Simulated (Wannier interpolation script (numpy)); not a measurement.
# Spin Hall conductivity of ScBi by two programs

ScBi (space group Fm3̄m, No. 225); a = 6.024 Å. The same cell went through two programs with PBE and spin–orbit coupling: the unnamed code with PAW potentials and a cutoff of 420 eV, Quantum ESPRESSO with norm-conserving potentials and 898 eV. Both sets of Wannier functions (4 × 4 × 4 k-points) were summed by one script, so the plot compares the states and their Wannier functions, not the sum. σ^z_xy is the flow along x of spin along z, driven by a field along y. Values are in (ħ/e) S/cm and double in the other common unit, ħ/2e.

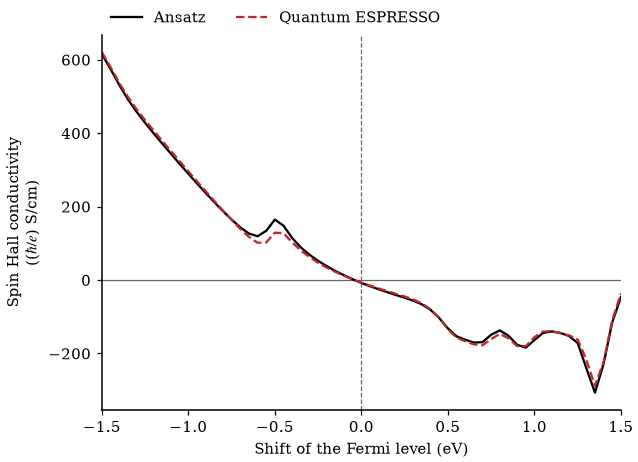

At the Fermi level the spin Hall conductivity σ^z_xy is −8 with the unnamed code and −7 (ħ/e) S/cm with Quantum ESPRESSO. Over the range shown the curves lie at most 36 (ħ/e) S/cm apart, at −0.50 eV, or 6 % of the largest value. What impurities add to the effect isn't part of this sum. The structure is taken as given: this run doesn't tell whether it is the form that the compound takes at room conditions.

Values given without a source come from calculations.

Measured cost of this study's runs, whether or not they are used above (PBE, spin-orbit, ScBi, 2 atoms), on shared hosts:

| program | run | k-mesh | cutoff | hardware | wall time |
| --- | --- | --- | --- | --- | --- |
| Wannier interpolation script | sums over meshes up to 92×92×92 | 4×4×4 | 420 eV | 2 threads of Arm Neoverse V2 | 33 s |
| Quantum ESPRESSO's pw.x | SCF | 6×6×6 | 898 eV | 2 MPI ranks of Arm Neoverse V2 | 38 s |
| Quantum ESPRESSO's pw.x | states at fixed density | 4×4×4 | 898 eV | 2 MPI ranks of Arm Neoverse V2 | 3.7 min |
| Wannier interpolation script | sums over meshes up to 92×92×92 | 4×4×4 | 898 eV | 2 threads of Arm Neoverse V2 | 32 s |

Each time is that of one step. Some steps read the files of earlier runs, which need not all be listed here.
